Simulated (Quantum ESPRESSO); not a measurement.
# Electron–phonon coupling in Ca

Ca (space group Fm3̄m, No. 225); a = 5.337 Å. Computed with LDA in Quantum ESPRESSO: phonons by linear response on 4 × 4 × 4 wavevectors and couplings interpolated to a 32 × 32 × 32 mesh.

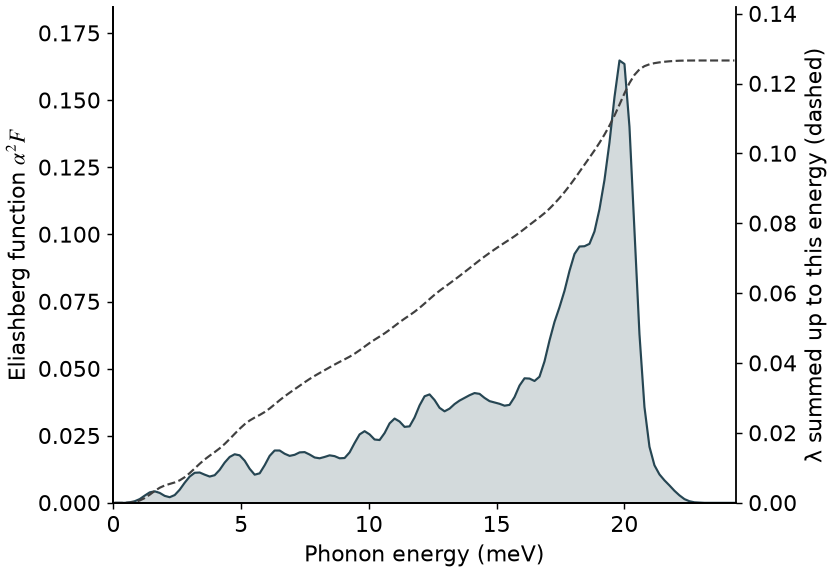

α²F counts the phonons at each energy, weighted by how strongly they scatter electrons at the Fermi level; λ is twice the integral of α²F(ω)/ω. The dashed line ends at λ = 0.13. Phonons under 13.3 meV supply half of it. The logarithmic mean of the phonon energies, weighted by the coupling, is 10.5 meV. The density of states at the Fermi level is 0.92 per eV, spin and cell.

Measured cost of this study's runs, whether or not they are used above (LDA, Ca, 1 atom, cutoff 979.6 eV), all on 8 MPI ranks of Arm Neoverse N1, shared host:

| program | run | k-mesh | q-mesh | fine q-mesh | dense mesh | wall time |
| --- | --- | --- | --- | --- | --- | --- |
| Quantum ESPRESSO's pw.x | SCF | 12×12×12 | – | – | – | 8.4 s |
| Quantum ESPRESSO's ph.x | phonons by linear response | 12×12×12 | 4×4×4 | – | – | 29 min |
| Quantum ESPRESSO's epw.x | Eliashberg function and coupling | 8×8×8 | 4×4×4 | 16×16×16 | 32×32×32 | 11 min |

Each time is that of one step. Some steps read the files of earlier runs, which need not all be listed here.

[This study's Quantum ESPRESSO runs used version 7.5.]
